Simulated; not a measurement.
# Relaxation around P on the Sn site in SnO₂

P on the Sn site in SnO₂, a crystal with space group Pnnm: neutral, in a supercell of 72 atoms whose total spin moment was set to 1 μB. The atoms were relaxed with PBEsol.

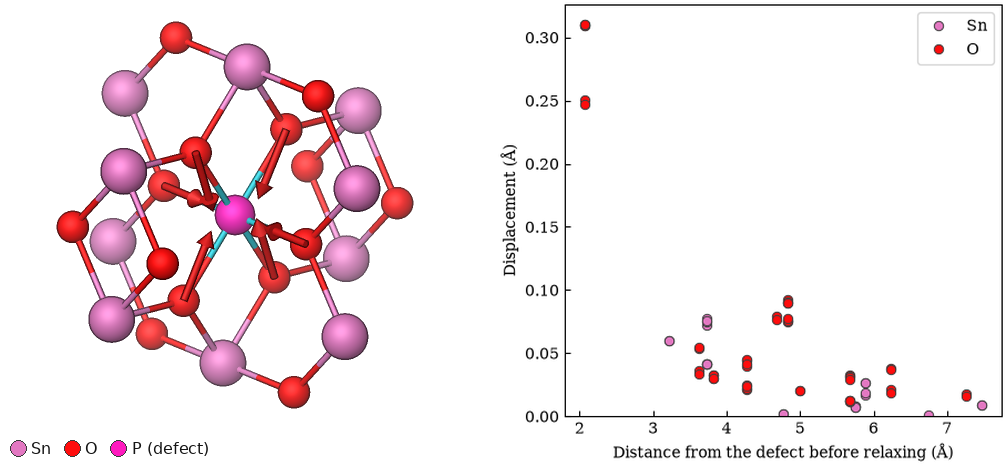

Left: the surroundings of the defect before relaxing, with arrows 5 times as long as the displacements. Right: how far each other atom moves.

The nearest neighbours of the P atom are six O. Their distance from it shrinks from 2.07 to 1.79 Å on average. The largest displacement of another atom is 0.31 Å; beyond 4.8 Å, half the shortest distance between a defect and its periodic image, no atom moves by more than 0.10 Å.

Cost of the run (relaxation of atoms, PBEsol, spin-polarised, Sn23PO48, 72 atoms, k-mesh 1×1×1, cutoff 420 eV): 3.8 min of wall time on 4 threads of Arm Neoverse V2, shared host.
